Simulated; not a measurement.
## Single-point calculation, with input and output: EuSn7O16 (part 1 of 2)

- system: EuSn7O16 (defect cell, 24 atoms in the cell)
- method: DFT PBE+U, scalar-relativistic, plane waves, PAW, Ueff = 6 eV on Eu f, spin-polarised

The structure derives from a Materials Project entry. It belongs to a series of runs on one base structure; here: search for the state of the open shells. Figures and captions count atoms from 1; the log counts them from 0 in places.

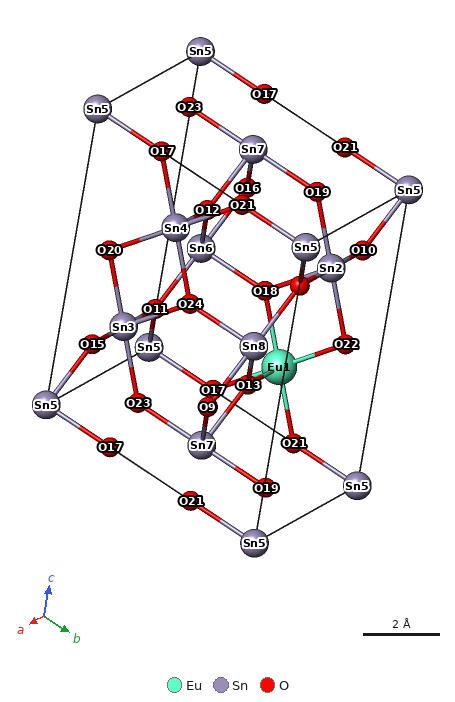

Figure 1. The structure as given in the input (ball-and-stick view of the cell of the calculation, seen slightly off an axis; atoms are numbered from 1 in the order of the input). An atom can appear more than once, as a periodic image. Near neighbours in the periodic cell (some may lie outside the picture): Eu has 6 O at 2.09 Å; Sn has 6 O at 2.09 Å; O has 1 Eu at 2.09 Å and 2 Sn at 2.09 Å; O has 3 Sn at 2.09 Å.

The input:
```yaml
crystal:
  lattice:
    - [4.8271899921, -4.8271899921, 0.0]
    - [4.8271899921, 4.8271899921, 0.0]
    - [-4.8271899921, 0.0, 6.4763047102]
  atoms:
    - { symbol: Eu, position: [0.125, 0.625, 0.25], spin: 6.0 }
    - { symbol: Sn, position: [0.375, 0.875, 0.75] }
    - { symbol: Sn, position: [0.625, 0.125, 0.25] }
    - { symbol: Sn, position: [0.875, 0.375, 0.75] }
    - { symbol: Sn, position: [0.0, 0.0, 0.0] }
    - { symbol: Sn, position: [0.25, 0.25, 0.5] }
    - { symbol: Sn, position: [0.5, 0.5, 0.0] }
    - { symbol: Sn, position: [0.75, 0.75, 0.5] }
    - { symbol: O, position: [0.8184234794, 0.625, 0.25] }
    - { symbol: O, position: [0.0684234794, 0.875, 0.75] }
    - { symbol: O, position: [0.3184234794, 0.125, 0.25] }
    - { symbol: O, position: [0.5684234794, 0.375, 0.75] }
    - { symbol: O, position: [0.4315765206, 0.625, 0.25] }
    - { symbol: O, position: [0.6815765206, 0.875, 0.75] }
    - { symbol: O, position: [0.9315765206, 0.125, 0.25] }
    - { symbol: O, position: [0.1815765206, 0.375, 0.75] }
    - { symbol: O, position: [0.0, 0.3065765206, 0.0] }
    - { symbol: O, position: [0.25, 0.5565765206, 0.5] }
    - { symbol: O, position: [0.5, 0.8065765206, 0.0] }
    - { symbol: O, position: [0.75, 0.0565765206, 0.5] }
    - { symbol: O, position: [0.0, 0.6934234794, 0.0] }
    - { symbol: O, position: [0.25, 0.9434234794, 0.5] }
    - { symbol: O, position: [0.5, 0.1934234794, 0.0] }
    - { symbol: O, position: [0.75, 0.4434234794, 0.5] }
  host:
    lattice:
      - [4.8271899921, 0.0, 0.0]
      - [0.0, 4.8271899921, 0.0]
      - [0.0, 0.0, 3.2381523551]
    atoms:
      - { symbol: Sn, position: [0.5, 0.5, 0.5] }
      - { symbol: Sn, position: [0.0, 0.0, 0.0] }
      - { symbol: O, position: [0.1934234794, 0.8065765206, 0.5] }
      - { symbol: O, position: [0.8065765206, 0.1934234794, 0.5] }
      - { symbol: O, position: [0.3065765206, 0.3065765206, 0.0] }
      - { symbol: O, position: [0.6934234794, 0.6934234794, 0.0] }
basis:
  ecutwfc: 420
  xc_grid: 2
kpoints:
  mp_grid: { grid: [1, 1, 1], shift: [0.0, 0.0, 0.0] }
hamiltonian:
  xc: pbe
  hubbard: { sites: [{ species: Eu, l: f, u_eff: 6.0 }] }
scf:
  occupations: { method: gaussian, width: 0.02 }
output:
  forces: true
  stress: false
  eigenvalues: true
  populations: true
  hubbard: { sites: [{ species: Eu, l: f }] }
magnetization:
  spin_polarized: true
```

Run as:
```bash
dft run input.yaml --threads 8 --pin off --max-ram 16384MiB --backend cpu --events-out ev --progress --plain --runs-dir out
```

What the program printed:
```
Eu: projections on atomic orbitals take those of the free atom [Kr 4d10] 4f7 5s2 5p6 5d0 6s2, of charge +0.00 (hamiltonian.pseudopotentials.projection_atoms); the dataset's partial waves leave at most 1.0e-3 of an orbital's norm unspanned inside its sphere
Sn: projections on atomic orbitals take those of the free atom [Kr] 4d10 5s2 5p2, of charge +0.00 (hamiltonian.pseudopotentials.projection_atoms); the dataset's partial waves leave at most 5.0e-6 of an orbital's norm unspanned inside its sphere
O: projections on atomic orbitals take those of the free atom [He] 2s2 2p4, of charge +0.00 (hamiltonian.pseudopotentials.projection_atoms); the dataset's partial waves leave at most 1.9e-8 of an orbital's norm unspanned inside its sphere
Engine: dft, x86_64-unknown-linux-gnu
Pseudopotentials: kind: paw
Pseudopotential: Eu, paw, valence charge 17, recommended cutoff 420 eV (normal), Eu.paw
Pseudopotential: Sn, paw, valence charge 14, recommended cutoff 420 eV (normal), Sn.paw
Pseudopotential: O, paw, valence charge 6, recommended cutoff 420 eV (normal), O.paw
Functional definition: PBE
  parameter kappa = 0.804
  parameter beta = 0.06672455060314922
  exchange = pbe_x(kappa = kappa, mu = beta*pi^2/3)
  correlation = pbe_c(beta = beta)
Crystal: 24 atoms, lattice volume = 301.819 Å³
Basis set: ecut = 420 eV, 5921 PW (Γ), exchange–correlation on 96×96×108 points (8 copies of the dense FFT grid, shifted against one another)
Bands: 133, of which v1, the nominal top of the filled ones, is band 106 counted from 1 (105 counted from 0)
Symmetry: 8 space group operations
Space group: Immm (ITA 71), of the structure as read, at distance tolerance 6.7e-5 Å
Magnetic group: BNS 71.533 (UNI 631), of the structure as read, at distance tolerance 6.7e-5 Å
k-points: 1
Non-local potential: Eu, projectors of the file, l = 0: 3, l = 1: 2, l = 2: 2, l = 3: 3
Non-local potential: Sn, projectors of the file, l = 0: 2, l = 1: 2, l = 2: 2, l = 3: 2
Non-local potential: O, projectors of the file, l = 0: 2, l = 1: 2, l = 2: 1
PAW form: soft (Blöchl's): semilocal exchange-correlation on the pseudo side does not see the compensation charge
PAW one-centre angular grid: Eu, 590 points (default); XC on 64 Gauss nodes
PAW one-centre angular grid: Sn, 590 points (default); XC on 64 Gauss nodes
PAW one-centre angular grid: O, 110 points (default); XC on 64 Gauss nodes
Initial density: superposition of atomic densities (chi_scale 0.1, normalization cell, long waves kept (reshape's long-wave potential 0.36 eV rms))
Starting moments: Σ|m| = 6 μB on 1 of 24 sites
Initial wavefunctions: pseudopotential atomic-orbital guess
Functional: x = pbe(κ = 0.804, μ = 0.2195149727645171), c = pbe(β = 0.06672455060314922)
SCF iter   1: F=—  HF=-60020.123240 eV  |F-HF|=—  |Δ(HF+E_count)|=         —  Δρ=1.13e-1 (↑1.00e-1 ↓1.13e-1)  dr2=1.37e2  dr2_m=2.86e0  M=3.000 μB ∫|m|=3.719 μB  β_m=0.30  ethr=3.10e-3  ⟨swp⟩=5.5  Hψ=987  notcnv=0  defer=12
preconditioner: auto → Resta (q_TF=auto, 2.570 Å⁻¹)  ε∞=3.5  [insulator: Δε(μ)=0.040 eV  Ē_g=19.410 eV  σ=0.020 eV  W_gap=0.84  n_scr=84 (ndim 8)  ℏωp=30.9 eV  f_vac=0.000  D(μ)=20.96/eV (n_scr^D=234)  ε∞_Penn≈3.5]
spin=Collinear: Resta preconditioning applied to the charge; magnetization (m = ρ↑ − ρ↓) channel mixes plain (no charge-response kernel on spin).
SCF iter   2: F=—  HF=-60039.813129 eV  |F-HF|=—  |Δ(HF+E_count)|=    1.97e1  Δρ=3.17e-1 (↑1.76e-1 ↓3.17e-1)  dr2=7.93e2  dr2_m=1.57e1  M=1.885 μB ∫|m|=2.007 μB  β_m=0.30  ethr=3.10e-3  ⟨swp⟩=4.5  Hψ=706  notcnv=0  defer=39
preconditioner: auto → Kerker (q_TF=auto, 2.570 Å⁻¹)  [metal: Δε(μ)=0.018 eV  Ē_g=18.033 eV  σ=0.020 eV  W_gap=0.43  n_scr=84 (ndim 8)  ℏωp=30.9 eV  f_vac=0.000  D(μ)=104.08/eV (n_scr^D=2496)]
spin=Collinear: Kerker preconditioning applied to the charge; magnetization (m = ρ↑ − ρ↓) channel mixes plain (no charge-response kernel on spin).
SCF iter   3: F=—  HF=-60011.481607 eV  |F-HF|=—  |Δ(HF+E_count)|=    2.83e1  Δρ=1.24e-1 (↑4.90e-2 ↓1.24e-1)  dr2=9.25e1  dr2_m=5.61e0  M=3.000 μB ∫|m|=3.742 μB  β_m=1.00  ethr=3.10e-3  ⟨swp⟩=4.0  Hψ=567  notcnv=0  defer=39
SCF iter   4: F=—  HF=-60006.966996 eV  |F-HF|=—  |Δ(HF+E_count)|=    4.51e0  Δρ=1.26e-1 (↑1.26e-1 ↓5.80e-2)  dr2=1.89e1  dr2_m=2.28e1  M=5.639 μB ∫|m|=7.288 μB  β_m=1.00  ethr=3.10e-3  ⟨swp⟩=5.0  Hψ=558  notcnv=0  defer=51
SCF iter   5: F=—  HF=-60006.447976 eV  |F-HF|=—  |Δ(HF+E_count)|=   5.19e-1  Δρ=8.31e-2 (↑8.31e-2 ↓1.74e-2)  dr2=2.84e1  dr2_m=4.65e0  M=6.994 μB ∫|m|=7.036 μB  β_m=1.00  ethr=3.10e-3  ⟨swp⟩=3.5  Hψ=556  notcnv=0  defer=37
SCF iter   6: F=—  HF=-60009.080526 eV  |F-HF|=—  |Δ(HF+E_count)|=    2.63e0  Δρ=6.05e-2 (↑6.05e-2 ↓8.46e-3)  dr2=1.26e1  dr2_m=2.54e0  M=5.955 μB ∫|m|=7.463 μB  β_m=0.30  ethr=3.10e-3  ⟨swp⟩=3.0  Hψ=509  notcnv=0  defer=38
Mixer restart at iter 6: flushing history
spin-set hold released at iteration 6 (site moments contracting): the magnetisation degrees of freedom join the quasi-Newton model from the next iteration; the mixer history was flushed
SCF iter   7: F=—  HF=-60009.841858 eV  |F-HF|=—  |Δ(HF+E_count)|=   7.61e-1  Δρ=3.59e-2 (↑3.59e-2 ↓1.02e-2)  dr2=3.86e0  dr2_m=8.87e-1  M=5.000 μB ∫|m|=6.135 μB  β_m=0.27  ethr=3.10e-3  ⟨swp⟩=4.5  Hψ=660  notcnv=0  defer=37
SCF iter   8: F=—  HF=-60009.890245 eV  |F-HF|=—  |Δ(HF+E_count)|=   4.84e-2  Δρ=1.11e-2 (↑1.11e-2 ↓7.49e-3)  dr2=1.66e-1  dr2_m=1.76e-1  M=5.000 μB ∫|m|=6.888 μB  β_m=0.43  ethr=1.83e-3  ⟨swp⟩=4.0  Hψ=592  notcnv=0  defer=39
SCF iter   9: F=—  HF=-60010.915205 eV  |F-HF|=—  |Δ(HF+E_count)|=    1.02e0  Δρ=5.50e-3 (↑5.50e-3 ↓3.25e-3)  dr2=1.46e-1  dr2_m=2.14e-2  M=5.000 μB ∫|m|=6.889 μB  β_m=0.50  ethr=7.88e-5  ⟨swp⟩=3.0  Hψ=525  notcnv=0  defer=39
SCF iter  10: F=—  HF=-60011.022722 eV  |F-HF|=—  |Δ(HF+E_count)|=   1.08e-1  Δρ=5.96e-3 (↑5.96e-3 ↓1.53e-3)  dr2=9.65e-2  dr2_m=2.85e-2  M=5.000 μB ∫|m|=6.747 μB  β_m=0.75  ethr=6.92e-5  ⟨swp⟩=2.5  Hψ=498  notcnv=0  defer=39
preconditioner: auto → Resta (q_TF=auto, 2.570 Å⁻¹)  ε∞=3.8  [insulator: Δε(μ)=0.604 eV  Ē_g=18.390 eV  σ=0.020 eV  W_gap=1.00  n_scr=84 (ndim 8)  ℏωp=30.9 eV  f_vac=0.034  D(μ)=0.00/eV (n_scr^D=0)  ε∞_Penn≈3.8]
spin=Collinear: Resta preconditioning applied to the charge; magnetization (m = ρ↑ − ρ↓) channel mixes plain (no charge-response kernel on spin).
SCF iter  11: F=—  HF=-60011.073122 eV  |F-HF|=—  |Δ(HF+E_count)|=   5.04e-2  Δρ=6.28e-3 (↑6.28e-3 ↓1.51e-3)  dr2=1.52e-1  dr2_m=2.43e-2  M=5.000 μB ∫|m|=6.634 μB  β_m=0.88  ethr=4.57e-5  ⟨swp⟩=2.5  Hψ=391  notcnv=0  defer=39
SCF iter  12: F=—  HF=-60011.114729 eV  |F-HF|=—  |Δ(HF+E_count)|=   4.16e-2  Δρ=4.63e-3 (↑4.63e-3 ↓1.11e-3)  dr2=5.71e-2  dr2_m=1.45e-2  M=5.000 μB ∫|m|=6.774 μB  β_m=0.94  ethr=4.57e-5  ⟨swp⟩=6.0  Hψ=671  notcnv=0  defer=38
SCF iter  13: F=—  HF=-60011.150489 eV  |F-HF|=—  |Δ(HF+E_count)|=   3.58e-2  Δρ=5.14e-3 (↑5.14e-3 ↓1.83e-3)  dr2=9.85e-2  dr2_m=1.46e-2  M=5.000 μB ∫|m|=6.796 μB  β_m=0.67  ethr=2.71e-5  ⟨swp⟩=4.0  Hψ=504  notcnv=0  defer=36
SCF iter  14: F=—  HF=-60011.189909 eV  |F-HF|=—  |Δ(HF+E_count)|=   3.94e-2  Δρ=2.60e-2 (↑2.60e-2 ↓7.99e-4)  dr2=2.58e0  dr2_m=4.60e-1  M=5.067 μB ∫|m|=7.206 μB  β_m=0.42  ethr=2.71e-5  ⟨swp⟩=3.5  Hψ=509  notcnv=0  defer=37  recentre
SCF iter  15: F=—  HF=-60011.145062 eV  |F-HF|=—  |Δ(HF+E_count)|=   4.48e-2  Δρ=1.06e-2 (↑1.06e-2 ↓5.56e-4)  dr2=4.13e-1  dr2_m=8.02e-2  M=5.000 μB ∫|m|=6.959 μB  β_m=0.76  ethr=2.71e-5  ⟨swp⟩=3.0  Hψ=377  notcnv=0  defer=37
SCF iter  16: F=—  HF=-60011.142790 eV  |F-HF|=—  |Δ(HF+E_count)|=   2.27e-3  Δρ=2.29e-3 (↑2.29e-3 ↓2.00e-4)  dr2=1.91e-2  dr2_m=3.60e-3  M=5.000 μB ∫|m|=6.744 μB  β_m=0.81  ethr=2.71e-5  ⟨swp⟩=4.0  Hψ=467  notcnv=0  defer=37
SCF iter  17: F=—  HF=-60011.148566 eV  |F-HF|=—  |Δ(HF+E_count)|=   5.78e-3  Δρ=4.25e-3 (↑4.25e-3 ↓7.40e-4)  dr2=7.16e-2  dr2_m=1.18e-2  M=5.000 μB ∫|m|=6.854 μB  β_m=0.77  ethr=9.03e-6  ⟨swp⟩=2.5  Hψ=537  notcnv=0  defer=36  recentre
SCF iter  18: F=—  HF=-60011.154167 eV  |F-HF|=—  |Δ(HF+E_count)|=   5.60e-3  Δρ=2.63e-3 (↑2.63e-3 ↓6.60e-4)  dr2=3.07e-2  dr2_m=3.70e-3  M=5.000 μB ∫|m|=6.771 μB  β_m=0.65  ethr=9.03e-6  ⟨swp⟩=3.5  Hψ=469  notcnv=0  defer=36
SCF iter  19: F=—  HF=-60011.157066 eV  |F-HF|=—  |Δ(HF+E_count)|=   2.90e-3  Δρ=2.59e-3 (↑2.59e-3 ↓2.78e-4)  dr2=2.71e-2  dr2_m=4.56e-3  M=5.000 μB ∫|m|=6.758 μB  β_m=0.56  ethr=9.03e-6  ⟨swp⟩=3.5  Hψ=468  notcnv=0  defer=36
SCF iter  20: F=—  HF=-60011.156788 eV  |F-HF|=—  |Δ(HF+E_count)|=   2.78e-4  Δρ=8.66e-4 (↑8.66e-4 ↓1.67e-4)  dr2=2.41e-3  dr2_m=5.05e-4  M=5.000 μB ∫|m|=6.825 μB  β_m=0.81  ethr=9.03e-6  ⟨swp⟩=3.5  Hψ=395  notcnv=0  defer=36
SCF iter  21: F=—  HF=-60011.157992 eV  |F-HF|=—  |Δ(HF+E_count)|=   1.20e-3  Δρ=1.81e-3 (↑1.81e-3 ↓8.23e-5)  dr2=1.24e-2  dr2_m=2.19e-3  M=5.000 μB ∫|m|=6.786 μB  β_m=0.74  ethr=1.14e-6  ⟨swp⟩=2.5  Hψ=391  notcnv=0  defer=36  recentre
SCF iter  22: F=—  HF=-60011.157622 eV  |F-HF|=—  |Δ(HF+E_count)|=   3.70e-4  Δρ=2.08e-4 (↑2.08e-4 ↓5.45e-5)  dr2=1.46e-4  dr2_m=2.73e-5  M=5.000 μB ∫|m|=6.818 μB  β_m=0.75  ethr=1.14e-6  ⟨swp⟩=3.5  Hψ=309  notcnv=0  defer=36
SCF iter  23: F=—  HF=-60011.157724 eV  |F-HF|=—  |Δ(HF+E_count)|=   1.02e-4  Δρ=1.92e-4 (↑1.92e-4 ↓7.64e-5)  dr2=1.59e-4  dr2_m=2.03e-5  M=5.000 μB ∫|m|=6.812 μB  β_m=0.55  ethr=6.91e-8  ⟨swp⟩=2.0  Hψ=453  notcnv=0  defer=36
SCF iter  24: F=—  HF=-60011.157717 eV  |F-HF|=—  |Δ(HF+E_count)|=   6.86e-6  Δρ=8.07e-5 (↑8.07e-5 ↓3.14e-5)  dr2=2.83e-5  dr2_m=4.24e-6  M=5.000 μB ∫|m|=6.814 μB  β_m=0.73  ethr=6.91e-8  ⟨swp⟩=2.0  Hψ=306  notcnv=0  defer=36
SCF iter  25: F=—  HF=-60011.157709 eV  |F-HF|=—  |Δ(HF+E_count)|=   8.32e-6  Δρ=4.76e-5 (↑4.76e-5 ↓6.80e-6)  dr2=8.76e-6  dr2_m=1.62e-6  M=5.000 μB ∫|m|=6.815 μB  β_m=0.61  ethr=1.34e-8  ⟨swp⟩=2.0  Hψ=289  notcnv=0  defer=36
SCF iter  26: F=-60011.157709 eV  HF=-60011.157709 eV  |F-HF|=1.26e-8  |Δ(HF+E_count)|=   1.51e-7  Δρ=3.66e-6 (↑3.66e-6 ↓2.48e-6)  dr2=5.78e-8  dr2_m=9.75e-9  M=5.000 μB ∫|m|=6.815 μB  ethr=4.74e-11  ⟨swp⟩=15.5  Hψ=1679  notcnv=0
SCF 1 converged in 26 iterations: F = -60011.157709 eV  dr2 = 5.78e-8
  greatest PAW one-centre occupation: 1.001 electrons in one spin orbital (limit 2), on the Eu atom at site 0 (counted from 0), in its partial waves of l = 0
Initial density: read from a saved state, or passed on in memory by an earlier SCF of this step, an earlier step, the calling program or the single point that the run made first
Starting moments: Σ|m| = 6 μB on 1 of 24 sites; this step starts from the density that it was given
iter 1 solved again at ethr=3.97e-11 eV; its pass at ethr=4.74e-7 eV (dr2=8.38e-8 eV) is discarded
SCF iter   1: F=—  HF=-60011.157709 eV  |F-HF|=—  |Δ(HF+E_count)|=         —  Δρ=3.66e-6 (↑3.66e-6 ↓2.48e-6)  dr2=5.78e-8  dr2_m=9.75e-9  M=5.000 μB ∫|m|=6.815 μB  ethr=3.97e-11  ⟨swp⟩=1.0  Hψ=2904  notcnv=0
preconditioner: auto → Resta (q_TF=auto, 2.570 Å⁻¹)  ε∞=3.8  [insulator: Δε(μ)=0.035 eV  Ē_g=18.371 eV  σ=0.020 eV  W_gap=0.78  n_scr=84 (ndim 8)  ℏωp=30.9 eV  f_vac=0.042  D(μ)=26.52/eV (n_scr^D=316)  ε∞_Penn≈3.8]
spin=Collinear: Resta preconditioning applied to the charge; magnetization (m = ρ↑ − ρ↓) channel mixes plain (no charge-response kernel on spin).
SCF iter   2: F=—  HF=-60011.157988 eV  |F-HF|=—  |Δ(HF+E_count)|=   2.80e-4  Δρ=1.25e-3 (↑1.25e-3 ↓2.25e-4)  dr2=7.40e-3  dr2_m=9.22e-4  M=5.000 μB ∫|m|=6.794 μB  ethr=4.74e-7  ⟨swp⟩=1.0  Hψ=928  notcnv=0
SCF iter   3: F=—  HF=-60011.157709 eV  |F-HF|=—  |Δ(HF+E_count)|=   2.79e-4  Δρ=6.89e-5 (↑6.89e-5 ↓1.95e-5)  dr2=2.05e-5  dr2_m=3.07e-6  M=5.000 μB ∫|m|=6.815 μB  ethr=4.74e-7  ⟨swp⟩=1.0  Hψ=543  notcnv=0
SCF iter   4: F=—  HF=-60011.157709 eV  |F-HF|=—  |Δ(HF+E_count)|=   8.17e-7  Δρ=6.95e-6 (↑6.95e-6 ↓9.27e-7)  dr2=2.00e-7  dr2_m=3.17e-8  M=5.000 μB ∫|m|=6.816 μB  ethr=1.31e-8  ⟨swp⟩=1.0  Hψ=540  notcnv=0
SCF iter   5: F=-60011.157709 eV  HF=-60011.157709 eV  |F-HF|=6.77e-10  |Δ(HF+E_count)|=   7.28e-9  Δρ=4.39e-7 (↑4.39e-7 ↓6.98e-8)  dr2=7.49e-10  dr2_m=1.32e-10  M=5.000 μB ∫|m|=6.815 μB  ethr=4.74e-11  ⟨swp⟩=1.0  Hψ=540  notcnv=0
an SCF along what the orbitals of the run's state read of its open shells (or to have them read: on a GPU, or by another smearing), with the run's symmetry operations kept, reached no lower state that the run goes on to. This is no proof of a minimum
Symmetry: 4 space group operations
iter 1 solved again at ethr=3.98e-11 eV; its pass at ethr=4.74e-7 eV (dr2=8.40e-8 eV) is discarded
```

A run of the PBE+U single point behind this (24 atoms in its input) took 23 s of wall time on 8 threads of Arm Neoverse V2, with a peak memory of 0.55 GiB. The machine was shared, so the time is rough. The program was a development build.
